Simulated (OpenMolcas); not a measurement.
Multiconfigurational calculation, with input and output: Cu³⁺

- system: Cu³⁺, among 5 point charges of −2.6 e at 2 Å, square pyramid (C4v), axial distortion 1.22, whose field is part of the energies.
- method: state-averaged SS-CASPT2, IPEA shift 0.25, imaginary shift 0.1 hartree, closed shells 3s 3p correlated, active space 8 electrons in the shell 3d, basis ANO-RCC-VTZP, DKH2 scalar Hamiltonian, spin-orbit coupling by RASSI with atomic mean-field integrals (OpenMolcas)

**The input**
```
&GATEWAY
Coord
1

Cu 0.0 0.0 0.0
Basis=ANO-RCC-VTZP
Group=NoSym
NoMove
AngMom=0.0 0.0 0.0
AMFI
XField
5 Angstrom 0
2.000000 0.000000 0.000000 -2.600000
0.000000 2.000000 0.000000 -2.600000
-2.000000 0.000000 0.000000 -2.600000
0.000000 -2.000000 0.000000 -2.600000
0.000000 0.000000 2.440000 -2.600000
&SEWARD
&RASSCF
FileOrb=start.orb
Symmetry=1
Spin=3
nActEl=8 0 0
Inactive=9
Ras2=5
CIRoot=10 10 1
SDav=10
CIMx=300
Iter=120 100
PrWF=0.3
OrbListing=Nothing
MaxOrb=0
>>> COPY $Project.JobIph JOB001
&RASSCF
FileOrb=start.orb
Symmetry=1
Spin=1
nActEl=8 0 0
Inactive=9
Ras2=5
CIRoot=15 15 1
SDav=15
CIMx=300
Iter=120 100
PrWF=0.3
OrbListing=Nothing
MaxOrb=0
>>> COPY $Project.JobIph JOB002
&RASSI
NrOfJobIphs=2 10 15
1 2 3 4 5 6 7 8 9 10
1 2 3 4 5 6 7 8 9 10 11 12 13 14 15
IphNames
JOB001
JOB002
EJob
SpinOrbit
DIPRint=1.0
SOCoupling=1000.0
Subsets=2
Property=9
'ANGMOM' 1 'ANGMOM' 2 'ANGMOM' 3 'MLTPL  1' 1 'MLTPL  1' 2 'MLTPL  1' 3
'AMFI' 1 'AMFI' 2 'AMFI' 3
SOProperty=3
'ANGMOM' 1 'ANGMOM' 2 'ANGMOM' 3
>>> COPY JOB001 $Project.JobIph
&CASPT2
Multistate=10 1 2 3 4 5 6 7 8 9 10
NoMult
Frozen=5
IPEA=0.25
Imaginary=0.1
MaxIter=60
WThr=0.0 0.3 0.05
PrWF=0.5
NoMix
>>> COPY JOB002 $Project.JobIph
&CASPT2
Multistate=15 1 2 3 4 5 6 7 8 9 10 11 12 13 14 15
NoMult
Frozen=5
IPEA=0.25
Imaginary=0.1
MaxIter=60
WThr=0.0 0.3 0.05
PrWF=0.5
NoMix
```

The file start.orb holds starting orbitals from an earlier step. A driver script formed the levels outside the program, from RASSI's spin-orbit matrix and the CASPT2 energies (for multi-state variants, the effective Hamiltonian), averaged over the components of each term or state. The log and the time are those of the CASPT2 step.

Run as:
```bash
OMP_NUM_THREADS=1 MOLCAS_MEM=1689 MOLCAS_PROJECT=a pymolcas a.inp > a.log  # once for each step of the input, in one work folder
```

**The program's output (extracts)**
```
--- CASPT2 ---
Orbital specifications:
      -----------------------

      Symmetry species                           1
                                                 a
      Frozen orbitals                            5
      Inactive orbitals                          4
      Active orbitals                            5
      Secondary orbitals                        45
      Deleted orbitals                           0
      Number of basis functions                 59
Type of calculation                        SS-CASPT2
      Fock operator                              state-specific
      IPEA shift                                 0.25
      Real shift                                 0.00
      Imaginary shift                            0.10
      The input orbitals will be transformed to quasi-canonical
Reference energy:       -1660.9624340980
      E2 (Non-variational):      -0.6127237364
      Shift correction:          -0.0000706374
      E2 (Variational):          -0.6127943738
      Total energy:           -1661.5752284718
      Residual norm:              0.0000002053
      Reference weight:           0.94790
      Contributions to the CASPT2 correlation energy
      Active & Virtual Only:         -0.2572055675
      One Inactive Excited:          -0.2700898915
      Two Inactive Excited:          -0.0854282774
Reference energy:       -1660.9624340980
      E2 (Non-variational):      -0.6127237349
      Shift correction:          -0.0000706374
      E2 (Variational):          -0.6127943723
      Total energy:           -1661.5752284703
      Residual norm:              0.0000002053
      Reference weight:           0.94790
      Contributions to the CASPT2 correlation energy
      Active & Virtual Only:         -0.2572055662
      One Inactive Excited:          -0.2700898914
      Two Inactive Excited:          -0.0854282774
::    CASPT2 Root  1     Total energy:  -1661.57522847
::    CASPT2 Root  2     Total energy:  -1661.57522847
::    CASPT2 Root  3     Total energy:  -1661.56654225
::    CASPT2 Root  4     Total energy:  -1661.56528402
::    CASPT2 Root  5     Total energy:  -1661.55466289
::    CASPT2 Root  6     Total energy:  -1661.55928192
::    CASPT2 Root  7     Total energy:  -1661.55928192
::    CASPT2 Root  8     Total energy:  -1661.49662309
::    CASPT2 Root  9     Total energy:  -1661.45794964
::    CASPT2 Root 10     Total energy:  -1661.45794955
--- CASPT2 ---
Orbital specifications:
      -----------------------

      Symmetry species                           1
                                                 a
      Frozen orbitals                            5
      Inactive orbitals                          4
      Active orbitals                            5
      Secondary orbitals                        45
      Deleted orbitals                           0
      Number of basis functions                 59
Type of calculation                        SS-CASPT2
      Fock operator                              state-specific
      IPEA shift                                 0.25
      Real shift                                 0.00
      Imaginary shift                            0.10
      The input orbitals will be transformed to quasi-canonical
Reference energy:       -1660.8852564077
      E2 (Non-variational):      -0.6277401705
      Shift correction:          -0.0000742399
      E2 (Variational):          -0.6278144105
      Total energy:           -1661.5130708182
      Residual norm:              0.0000001617
      Reference weight:           0.94582
      Contributions to the CASPT2 correlation energy
      Active & Virtual Only:         -0.2654002645
      One Inactive Excited:          -0.2694523855
      Two Inactive Excited:          -0.0928875205
Reference energy:       -1660.8733363850
      E2 (Non-variational):      -0.6292615280
      Shift correction:          -0.0000738313
      E2 (Variational):          -0.6293353592
      Total energy:           -1661.5026717442
      Residual norm:              0.0000001098
      Reference weight:           0.94552
      Contributions to the CASPT2 correlation energy
      Active & Virtual Only:         -0.2651263287
      One Inactive Excited:          -0.2706275170
      Two Inactive Excited:          -0.0935076822
::    CASPT2 Root  1     Total energy:  -1661.51307082
::    CASPT2 Root  2     Total energy:  -1661.50267174
::    CASPT2 Root  3     Total energy:  -1661.50267174
::    CASPT2 Root  4     Total energy:  -1661.48975713
::    CASPT2 Root  5     Total energy:  -1661.48432056
::    CASPT2 Root  6     Total energy:  -1661.47956200
::    CASPT2 Root  7     Total energy:  -1661.48175164
::    CASPT2 Root  8     Total energy:  -1661.45569520
::    CASPT2 Root  9     Total energy:  -1661.45569520
::    CASPT2 Root 10     Total energy:  -1661.43077371
::    CASPT2 Root 11     Total energy:  -1661.42906743
::    CASPT2 Root 12     Total energy:  -1661.41491311
::    CASPT2 Root 13     Total energy:  -1661.41491311
::    CASPT2 Root 14     Total energy:  -1661.41123903
::    CASPT2 Root 15     Total energy:  -1661.28236323
```

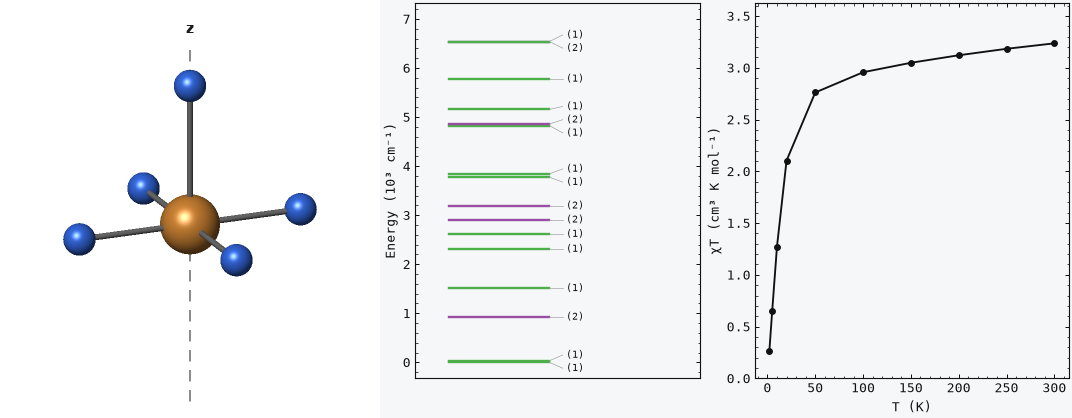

*Cu³⁺ (3d⁸) among 5 point charges of −2.6 e at 2 Å, arranged as: square pyramid (C4v), axial distortion 1.22, with its levels and susceptibility. Labels give the representation in O, Td, D4 or D3 as the site allows (double group for half-integer spin) where it could be assigned and, in brackets, the degeneracy; spin-free states, where drawn, share the zero of the spin-orbit levels. Powder susceptibility by Van Vleck's formula.*

The ground level is non-degenerate, 100 % from states of spin multiplicity 3. The next level lies at 31 cm⁻¹. χT is 0.261 cm³ K mol⁻¹ at 2 K and 3.24 at 300 K, an effective moment of 5.09 μB.

**Results in brief**

- outcome: converged
- energy of the lowest spin-free term: −1661.57523 hartree
- energy of the lowest spin-orbit level: −1661.58120 hartree
- CASPT2 correlation energy: −0.6128 hartree
- largest spread among components of a term: 0.0 cm⁻¹
- lowest reference weight: 0.941
- hardware: 1 CPU thread, shared host
- wall time: 6.3 s

**Notes**

Limits: point charges lack covalency, field too small at true ligand charges.
